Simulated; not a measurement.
# How AgBr (Fm-3m) expands on warming, part 2 of 3

How much does AgBr expand with temperature?

Measurements to reproduce:
- volume expansion coefficient 102.3 1e-6/K near room temperature (given in “Descriptors for thermal expansion in solids”, 2017, arXiv:1701.03966)

DFT LDA, scalar-relativistic, plane waves, PAW.

So far. Step 4 (Relaxing to small residual forces and stress): The residual pressure is 1.7e-4 GPa, small enough for phonons. Step 5 (A new level, relaxed again): The residual pressure is 0.0014 GPa, small enough for phonons. The relaxed cell has a = 5.584 Å (conventional setting).

The database entry behind the starting cell differs from later determinations by our own check (about 0.6 % short of the room-temperature cell), so it need not match the best structure at ambient conditions.

## Step 6: The quasi-harmonic study

Thermal expansion follows from how the free energy of the vibrations (and of the electrons in a metal) changes with strain, so the program makes strained cells, their phonons and a fit in one run.

File input.yaml:

```yaml
crystal:
  lattice:
    - [0.0, 2.7918932075, 2.7918932075]
    - [2.7918932075, 0.0, 2.7918932075]
    - [2.7918932075, 2.7918932075, 0.0]
  atoms:
    - { symbol: Ag, position: [0.0, 0.0, 0.0] }
    - { symbol: Br, position: [0.5, 0.5, 0.5] }
kpoints:
  mp_grid: { grid: [12, 12, 12] }
hamiltonian:
  xc: lda
scf:
  occupations: { method: fixed }
  lower_state_search: "off"
output:
  eigenvalues: true
basis:
  ecutwfc: 550.0
phonons:
  method: dfpt
  qmesh: [4, 4, 4]
  temperatures: { t_max: 500.0, t_step: 25 }
  thermal_expansion: {}
```

The run is started by

```bash
$ dft run input.yaml --threads 4 --pin off --max-ram 16384MiB --backend cpu --events-out ev --progress --plain --runs-dir out
```

Numbers of over 12 decimals in the logs are rounded to 6 here.

Log:

```text
[...]
Crystal: 2 atoms, lattice volume = 43.524 Å³
Basis set: ecut = 550 eV, 1243 PW (Γ), exchange–correlation on 64×64×64 points (8 copies of the dense FFT grid, shifted against one another)
Bands: 17, of which v1, the nominal top of the filled ones, is band 13 counted from 1 (12 counted from 0)
Symmetry: 48 space group operations
[...]
k-points: 72 of 1728
[...]
SCF iter   1: F=—  HF=-10152.482624 eV  |F-HF|=—  |Δ(HF+E_count)|=         —  Δρ=9.84e-3  dr2=3.36e-2  ethr=1.77e-3  ⟨swp⟩=5.0  Hψ=5141  notcnv=0  defer=138
[...]
SCF iter   8: F=-10152.474125 eV  HF=-10152.474125 eV  |F-HF|=1.82e-12  |Δ(HF+E_count)|=  1.09e-11  Δρ=5.05e-8  dr2=4.94e-13  ethr=1.00e-12  ⟨swp⟩=8.1  Hψ=6912  notcnv=0
SCF 1 converged in 8 iterations: F = -10152.474125 eV  dr2 = 4.94e-13
[...]
relax step   1: F+E_penalty+E_count = -10152.47412489 eV  Δ(F+E_penalty+E_count) = +0.000e0 eV  max|allowed force component| = 3.077e-29 eV/Å  Δτ_max = 0.0000 Å  (8 SCF iters, accepted)
SCF converged after 8 iterations
Free energy (F): -10152.474125 eV
[...]
Internal energy: -10152.474125 eV  (E = F + TS)
E sigma→0 (E₀):  -10152.474125 eV
Fermi energy:    9.344271 eV
[...]
--- Stress (GPa, compression-positive) ---
        0.001399      -0.000000       0.000000
        0.000000       0.001399      -0.000000
        0.000000       0.000000       0.001399
  P = ⅓ Tr σ = 0.0014 GPa (0.014 kbar)
--- Band table (eV; the first three rows and the last of 72) ---
  k-point 0: bands = [... 9 lower, 6.0976, 7.1017, 7.1017, 7.1017, 9.7271, 19.1839, 19.1839, 19.1839]
  k-point 1: bands = [... 9 lower, 6.1201, 6.8344, 7.3826, 7.3826, 10.2160, 18.2827, 19.0618, 19.0618]
  k-point 2: bands = [... 9 lower, 6.1879, 6.6433, 7.9015, 7.9015, 11.1802, 17.1625, 18.3699, 18.3699]
  k-point 71: bands = [... 9 lower, 6.6517, 6.7046, 6.7046, 7.4816, 13.0765, 16.2900, 16.8688, 16.8688]
── thermal expansion: 3 new cells, 3 in all ──
thermal expansion: relaxation of cell 2
thermal expansion: relaxation of cell 3
── thermal expansion: 2 new cells, 5 in all ──
thermal expansion: relaxation of cell 4
thermal expansion: electrons of cell 4
thermal expansion: phonons of cell 4
thermal expansion: relaxation of cell 5
thermal expansion: electrons of cell 1
thermal expansion: electrons of cell 2
thermal expansion: electrons of cell 3
thermal expansion: electrons of cell 5
thermal expansion: phonons of cell 5
── thermal expansion: 5 new cells, 10 in all ──
thermal expansion: relaxation of cell 6
thermal expansion: relaxation of cell 7
thermal expansion: relaxation of cell 8
thermal expansion: relaxation of cell 9
thermal expansion: relaxation of cell 10
thermal expansion: electrons of cell 6
thermal expansion: electrons of cell 7
thermal expansion: electrons of cell 8
thermal expansion: electrons of cell 9
thermal expansion: electrons of cell 10
thermal expansion: phonons of cell 6
thermal expansion: phonons of cell 7
── thermal expansion: 1 new cells, 11 in all ──
thermal expansion: relaxation of cell 11
thermal expansion: electrons of cell 11
thermal expansion: phonons of cell 11
WARN: thermal expansion: vibrations_at_or_below_zero in the phonons of 1 cell: 11
--- Relaxed structure (1 steps of the walk, 1 accepted, 0 SCFs on fresh bases) ---
  F+E_penalty+E_count = -10152.47412489 eV   max|allowed force component| = 3.077e-29 eV/Å
  atoms:
    - { symbol: Ag, position: [0.0, 0.0, 0.0] }
    - { symbol: Br, position: [0.500000, 0.500000, 0.500000] }
--- Thermal expansion: 11 cells in 4 rounds, 0 GPa ---
  no lower state was looked for at cell 4: scf.lower_state_search: off
  without vibrations: a 3.94836, b 3.94836, c 3.94836 Å, V 43.5247 Å³, B 63.30 GPa
  at 0 K: a 3.95478, b 3.95478, c 3.95478 Å, V 43.7373 Å³, B 61.92 GPa
  zero-point expansion: a +0.163, b +0.163, c +0.163, V +0.488 %
      T/K        a/Å        b/Å        c/Å       V/Å³ | expansion of a, b, c, V (1e-6/K)   | that of V in the mean from 25 °C | C_P, C_V (J/mol K of the cell) | B_T, B_S (GPa)
     0.00    3.95478    3.95478    3.95478    43.7373 |    0.00    0.00    0.00    0.00 |   71.35 |     0.000     0.000 |    61.92    61.92
    50.00    3.95596    3.95596    3.95596    43.7766 |   14.75   14.75   14.75   44.26 |   82.18 |    31.759    31.601 |    61.29    61.60
   100.00    3.95982    3.95982    3.95982    43.9046 |   22.67   22.67   22.67   68.00 |   88.46 |    44.492    43.768 |    59.23    60.21
   150.00    3.96468    3.96468    3.96468    44.0665 |   26.19   26.19   26.19   78.56 |   93.86 |    48.422    47.035 |    56.48    58.14
   200.00    3.97018    3.97018    3.97018    44.2501 |   29.31   29.31   29.31   87.94 |   99.81 |    50.465    48.280 |    53.02    55.42
   250.00    3.97637    3.97637    3.97637    44.4575 |   33.23   33.23   33.23   99.69 |  107.09 |    52.115    48.873 |    48.73    51.96
   298.15    3.98323    3.98323    3.98323    44.6879 |   38.75   38.75   38.75  116.25 |       - |    53.921    49.190 |    43.63    47.83
   325.00    3.98760    3.98760    3.98760    44.8353 |   43.21   43.21   43.21  129.64 |  122.81 |    55.246    49.311 |    40.25    45.09
   375.00    3.99746    3.99746    3.99746    45.1686 |   57.33   57.33   57.33  171.98 |  139.96 |    59.267    49.473 |    32.46    38.89
   425.00    4.01211    4.01211    4.01211    45.6672 |   98.58   98.58   98.58  295.75 |  172.76 |    71.144    49.588 |    21.09    30.25
   475.00  the crystal comes to no rest above 450 K within reach of its cells
   500.00  the crystal comes to no rest above 450 K within reach of its cells
  the static fit leaves 0.000 meV an atom of the energies and, of the stresses, 0.000 GPa of each cell's largest along a strain (root mean squares over the cells), whose Pulay part it has at -0.007 GPa
  vibrations' free energy: its fit passes through its cells
  the electrons' free energy at temperature is in it; its fit leaves 0.0000 meV an atom at the most
  free energies summed between the sampled wave vectors
  estimated error of the fitted expansion in any direction: up to 174.104e-6/K, at 400 K, with few degrees of freedom, not available at 1 of 19 temperatures (an estimate, not a bound: it was exceeded on models of known expansion)
  by sums over the sampled wave vectors an expansion of the volume parts by up to 697.71e-6/K
  by a static energy of one degree less an expansion of the volume parts by up to 5.97e-6/K
  vibrations at or below zero in cell 11 at the wave vectors that are sampled (0.125 modes a cell, the lowest at -21.3 cm⁻¹): the cell is left out of the free energy
  vibrations at or below zero in cell 11 between the wave vectors that are sampled (0.067 modes a cell, the lowest at -21.3 cm⁻¹): the cell is left out of the free energy
  the FFT grids of the static calculations differ: 30 × 30 × 30, 32 × 32 × 32
  band gaps on the cells' k-points are 0.375 to 0.394 eV
  vibrations_at_or_below_zero in the phonons of 1 cell: 11
```

Wall time 39 min (4 threads of Arm Neoverse V2, shared host); peak memory 3.6 GiB.

This step gave:

| Item | Value |
| --- | --- |
| volume expansion coefficient at 298 K | 116.2 1e-6/K |
| C_P at 298 K | 26.96 J/mol-atom/K |
| entropy at 298 K | 51.96 J/mol-atom/K |
| isothermal bulk modulus at 298 K | 43.63 GPa |
| Grüneisen parameter at 298 K | 2.775 |
| volume at 298 K | 22.34 Å³/atom |
| principal linear expansion coefficients at 298 K | 38.75, 38.75, 38.75 1e-6/K |

Strained cells of the study; zero-point energy where phonons were solved; the pressures are stresses at a fixed cutoff and can carry an offset from the finite basis. Expansion cells, by row:

```csv
cell,|a| (Å),|b| (Å),|c| (Å),V (Å³/atom),E - E_lowest (meV/atom),"pressure, compression positive (GPa)",gap (eV),zero-point energy (meV/atom)
1,3.948,3.948,3.948,21.76,0,-0.006,0.3829,-
2,3.98,3.98,3.98,22.29,2.389,-1.426,0.3775,-
3,3.917,3.917,3.917,21.25,2.526,1.606,0.3915,-
4,3.949,3.949,3.949,21.77,0,-0.027,0.3828,15.68
5,3.969,3.969,3.969,22.1,0.986,-0.935,0.3791,15.06
6,3.998,3.998,3.998,22.59,5.774,-2.152,0.3759,14.12
7,4.023,4.023,4.023,23.01,12.66,-3.061,0.3753,13.31
8,3.91,3.91,3.91,21.13,3.893,2.019,0.3941,-
9,3.929,3.929,3.929,21.45,0.938,0.957,0.3878,-
10,4.055,4.055,4.055,23.57,25.13,-4.099,0.3771,-
11,4.044,4.044,4.044,23.39,20.66,-3.779,0.3762,12.57
```

Quasi-harmonic; a, b, c are the run's own cell vectors. Expansion, by row:

```csv
T (K),a (Å),b (Å),c (Å),alpha (deg),beta (deg),gamma (deg),cell volume (Å³/cell),alpha_a (1e-6/K),alpha_b (1e-6/K),alpha_c (1e-6/K),alpha_V (1e-6/K),C_P (J/mol-atom/K),C_V (J/mol-atom/K),S (J/mol-atom/K),B_T (GPa),B_S (GPa),Grueneisen,extrapolation,fit error (1e-6/K)
0,3.955,3.955,3.955,60,60,60,43.74,0,0,0,0,0,0,0,61.92,61.92,-,0,0
25,3.955,3.955,3.955,60,60,60,43.74,5.39,5.39,5.39,16.17,7.311,7.305,3.565,61.89,61.94,1.805,0,0.72
50,3.956,3.956,3.956,60,60,60,43.78,14.75,14.75,14.75,44.26,15.88,15.8,11.55,61.29,61.6,2.263,0,0.62
75,3.958,3.958,3.958,60,60,60,43.83,19.84,19.84,19.84,59.52,20.13,19.92,18.9,60.36,61,2.38,0,2.16
100,3.96,3.96,3.96,60,60,60,43.9,22.67,22.67,22.67,68,22.25,21.88,25.01,59.23,60.21,2.433,0,3.53
125,3.962,3.962,3.962,60,60,60,43.98,24.59,24.59,24.59,73.78,23.44,22.92,30.11,57.94,59.26,2.47,0,4.53
150,3.965,3.965,3.965,60,60,60,44.07,26.19,26.19,26.19,78.56,24.21,23.52,34.46,56.48,58.14,2.503,0,5.07
175,3.967,3.967,3.967,60,60,60,44.16,27.71,27.71,27.71,83.12,24.77,23.89,38.23,54.84,56.86,2.537,0,5.01
200,3.97,3.97,3.97,60,60,60,44.25,29.31,29.31,29.31,87.94,25.23,24.14,41.57,53.02,55.42,2.573,0,4.22
225,3.973,3.973,3.973,60,60,60,44.35,31.12,31.12,31.12,93.35,25.65,24.31,44.57,50.99,53.79,2.614,0,2.42
250,3.976,3.976,3.976,60,60,60,44.46,33.23,33.23,33.23,99.69,26.06,24.44,47.29,48.73,51.96,2.661,0,1.33
275,3.98,3.98,3.98,60,60,60,44.57,35.8,35.8,35.8,107.4,26.5,24.53,49.8,46.22,49.93,2.716,0,7.11
298.1,3.983,3.983,3.983,60,60,60,44.69,38.75,38.75,38.75,116.2,26.96,24.59,51.96,43.63,47.83,2.775,0,15.66
300,3.984,3.984,3.984,60,60,60,44.7,39.02,39.02,39.02,117,27,24.6,52.12,43.41,47.65,2.78,0,16.53
325,3.988,3.988,3.988,60,60,60,44.84,43.21,43.21,43.21,129.6,27.62,24.66,54.31,40.25,45.09,2.857,0,32.03
350,3.992,3.992,3.992,60,60,60,44.99,48.94,48.94,48.94,146.8,28.45,24.7,56.38,36.64,42.2,2.951,0,57.96
375,3.997,3.997,3.997,60,60,60,45.17,57.33,57.33,57.33,172,29.63,24.74,58.38,32.46,38.89,3.07,0,102.5
400,4.004,4.004,4.004,60,60,60,45.38,71.01,71.01,71.01,213,31.58,24.77,60.35,27.46,35.01,3.228,0,174.1
425,4.012,4.012,4.012,60,60,60,45.67,98.58,98.58,98.58,295.8,35.57,24.79,62.37,21.09,30.25,3.458,0,50.75
450,4.026,4.026,4.026,60,60,60,46.13,204.8,204.8,204.8,614.3,51.55,24.82,64.71,11.33,23.54,3.896,0.04,-
```

The expansion coefficient by temperature; values in 1e-6/K:

```csv
temperature (K),volume,principal 1
0,0,0
25,16.2,5.39
50,44.3,14.8
75,59.5,19.8
100,68,22.7
125,73.8,24.6
150,78.6,26.2
175,83.1,27.7
200,87.9,29.3
225,93.3,31.1
250,99.7,33.2
275,107,35.8
298,116,38.8
300,117,39.0
325,130,43.2
350,147,48.9
375,172,57.3
400,213,71.0
425,296,98.6
450,614,205
```

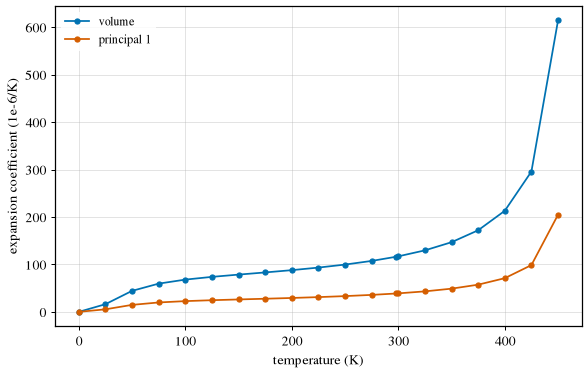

Expansion coefficient against temperature.

At 298 K the volume expansion is 116 × 10⁻⁶/K and B_T is 43.6 GPa.

## Step 7: Phonons on strained cells, cutoff 487.2 eV, k-mesh 20×20×20

Thermal expansion follows from how the free energy of the vibrations (and of the electrons in a metal) changes with strain, so the program makes strained cells, their phonons and a fit in one run.

Edit input.yaml of step 6 so:

```diff
@@ -9,3 +9,3 @@
 kpoints:
-  mp_grid: { grid: [12, 12, 12] }
+  mp_grid: { grid: [20, 20, 20] }
 hamiltonian:
@@ -17,4 +17,2 @@
   eigenvalues: true
-basis:
-  ecutwfc: 550.0
 phonons:
```

Log:

```text
The last accepted step is kept in <dir> (removed where the run ends without a failure and the disk answers)
Engine: dft, aarch64-unknown-linux-gnu
Pseudopotentials: kind: paw
Pseudopotential: Ag, paw, valence charge 19, recommended cutoff 420 eV (normal), Ag.paw
Pseudopotential: Br, paw, valence charge 7, recommended cutoff 420 eV (normal), Br.paw
Functional definition: SPW92
  exchange = slater_x
  correlation = pw_c
Crystal: 2 atoms, lattice volume = 43.524 Å³
Basis set: ecut = 487.2 eV, 1067 PW (Γ), exchange–correlation on 60×60×60 points (8 copies of the dense FFT grid, shifted against one another)
Bands: 17, of which v1, the nominal top of the filled ones, is band 13 counted from 1 (12 counted from 0)
Symmetry: 48 space group operations
Space group: Fm-3m (ITA 225), of the structure as read, at distance tolerance 3.5e-5 Å
k-points: 256 of 8000
Non-local potential: Ag, projectors of the file, l = 0: 3, l = 1: 2, l = 2: 2, l = 3: 1
Non-local potential: Br, projectors of the file, l = 0: 2, l = 1: 2, l = 2: 2
PAW form: soft (Blöchl's): semilocal exchange-correlation on the pseudo side does not see the compensation charge
PAW frozen core: Ag, regenerated for the run's functional, and the local potential with it (the file was generated under x = pbe(κ = 0.804, μ = 0.219515), c = pbe(β = 0.066725))
PAW frozen core: Br, regenerated for the run's functional, and the local potential with it (the file was generated under x = pbe(κ = 0.804, μ = 0.219515), c = pbe(β = 0.066725))
PAW one-centre angular grid: Ag, 590 points (default); XC on 64 Gauss nodes
PAW one-centre angular grid: Br, 110 points (default); XC on 64 Gauss nodes
Initial density: superposition of atomic densities (neutral atoms: chi_scale 0, normalization atom), corrected by the library's trained network
Initial wavefunctions: pseudopotential atomic-orbital guess
Functional: x = slater, c = lda
SCF iter   1: F=—  HF=-10152.481955 eV  |F-HF|=—  |Δ(HF+E_count)|=         —  Δρ=9.80e-3  dr2=3.36e-2  ethr=1.77e-3  ⟨swp⟩=5.0  Hψ=18220  notcnv=0  defer=501
preconditioner: auto → none  [insulator: Δε(μ)=0.282 eV  Ē_g=10.799 eV  n_scr=14 (ndim 8)  ℏωp=23.9 eV  f_vac=0.011  ε∞_Penn≈5.9]
SCF iter   2: F=—  HF=-10152.475676 eV  |F-HF|=—  |Δ(HF+E_count)|=   6.28e-3  Δρ=4.76e-3  dr2=6.83e-3  ethr=1.29e-4  ⟨swp⟩=2.9  Hψ=9742  notcnv=0  defer=506
SCF iter   3: F=—  HF=-10152.473733 eV  |F-HF|=—  |Δ(HF+E_count)|=   1.94e-3  Δρ=1.92e-3  dr2=6.78e-4  ethr=2.63e-5  ⟨swp⟩=2.8  Hψ=7398  notcnv=0  defer=507
SCF iter   4: F=—  HF=-10152.473586 eV  |F-HF|=—  |Δ(HF+E_count)|=   1.47e-4  Δρ=4.91e-4  dr2=5.24e-5  ethr=2.61e-6  ⟨swp⟩=2.3  Hψ=6618  notcnv=0  defer=506
SCF iter   5: F=—  HF=-10152.473573 eV  |F-HF|=—  |Δ(HF+E_count)|=   1.35e-5  Δρ=3.58e-5  dr2=2.26e-7  ethr=2.02e-7  ⟨swp⟩=1.1  Hψ=4638  notcnv=0  defer=1
SCF iter   6: F=—  HF=-10152.473554 eV  |F-HF|=—  |Δ(HF+E_count)|=   1.91e-5  Δρ=4.74e-6  dr2=5.66e-9  ethr=8.70e-10  ⟨swp⟩=2.2  Hψ=7205  notcnv=0  defer=1
SCF iter   7: F=—  HF=-10152.473554 eV  |F-HF|=—  |Δ(HF+E_count)|=  1.82e-11  Δρ=4.12e-7  dr2=2.83e-11  ethr=2.18e-11  ⟨swp⟩=2.1  Hψ=7062  notcnv=0  defer=1
SCF iter   8: F=-10152.473554 eV  HF=-10152.473554 eV  |F-HF|=0.00e0  |Δ(HF+E_count)|=  1.46e-11  Δρ=4.08e-8  dr2=4.14e-13  ethr=1.00e-12  ⟨swp⟩=8.1  Hψ=24226  notcnv=0
SCF 1 converged in 8 iterations: F = -10152.473554 eV  dr2 = 4.14e-13
[...]
relax step   1: F+E_penalty+E_count = -10152.47355371 eV  Δ(F+E_penalty+E_count) = +0.000e0 eV  max|allowed force component| = 3.550e-29 eV/Å  Δτ_max = 0.0000 Å  (8 SCF iters, accepted)
SCF converged after 8 iterations
Free energy (F): -10152.473554 eV
Harris-Foulkes:  -10152.473554 eV  (|F-HF|=0.00e0)
Internal energy: -10152.473554 eV  (E = F + TS)
E sigma→0 (E₀):  -10152.473554 eV
Fermi energy:    9.344427 eV
--- Per-component energies (eV) ---
  E_band       = -341.930988
  E_kinetic    = 663.181573
  E_local      = -3206.751006  (includes V_loc(G=0)·N_el)
  E_nonlocal   = 161.687125
  E_hartree    = 1404.040398
  E_xc         = -443.728242
  E_vxc        = -338.000617  (∫ρ·V_xc dr)
  E_paw        = -5934.237683  (= ΣΔE_a)
  E_vpaw       = -430.128943  (= ΣTr[D̂ρ^β])
  E_aug_tail   = 0.000061  (compensation charges beyond the density's cutoff)
  E_ewald      = -2797.597098
  E_core_change = 0.931319  (= ΣΔE_core)
  E_smearing   = -0.000000  (= −TS)
  E_closure    = -0.000000  (closes the sum)
  Σ components = -10152.473554   (vs F -10152.473554, Δ=0.00e0)
--- Forces (eV/Å), atoms counted from 1 ---
  atom   1  Ag     0.00000000    -0.00000000    -0.00000000
  atom   2  Br    -0.00000000     0.00000000     0.00000000
  max |Σ_I F_I| component: 4.68e-29 eV/Å
--- Stress (GPa, compression-positive) ---
        0.001122       0.000000       0.000000
       -0.000000       0.001122       0.000000
       -0.000000       0.000000       0.001122
  P = ⅓ Tr σ = 0.0011 GPa (0.011 kbar)
--- Band table (eV; the first three rows and the last of 256) ---
  k-point 0: bands = [... 9 lower, 6.0978, 7.1017, 7.1017, 7.1017, 9.7272, 19.1840, 19.1840, 19.1840]
  k-point 1: bands = [... 9 lower, 6.1048, 6.9808, 7.2171, 7.2171, 9.9212, 18.7419, 19.1514, 19.1514]
  k-point 2: bands = [... 9 lower, 6.1308, 6.7698, 7.4790, 7.4790, 10.3929, 18.0491, 18.9791, 18.9791]
  k-point 255: bands = [... 9 lower, 6.6520, 6.7048, 6.7048, 7.4818, 13.0766, 16.2901, 16.8688, 16.8688]
── thermal expansion: 3 new cells, 3 in all ──
thermal expansion: relaxation of cell 2
thermal expansion: relaxation of cell 3
── thermal expansion: 2 new cells, 5 in all ──
thermal expansion: relaxation of cell 4
thermal expansion: electrons of cell 4
thermal expansion: phonons of cell 4
thermal expansion, phonons of cell 4: phonons.qmesh, q = [0.0000, 0.2500, -0.5000]: its response loops start from zero, take more passes and end by a threshold: the memory limit or budget leaves too little room for the subspace of the ground state's own states beside the solves, or none could be made (phonons.method)
```

Run time: 45 min. Hardware: 4 threads; peak memory 9.8 GiB.

The run was cut off at its time limit.

[end of part 2 of 3]

[Logs are printed without paths, hosts, clocks, repeated set-up lines and the standing remarks that a program may print on its own settings, such as how far it seeks lower states.]

[Hosts, paths, dates, database ids (printed as entryN), source tags and the programs' standing remarks are cut or masked in the printed files.]

[A step with changed settings may run another functional than the one named; its input shows which.]
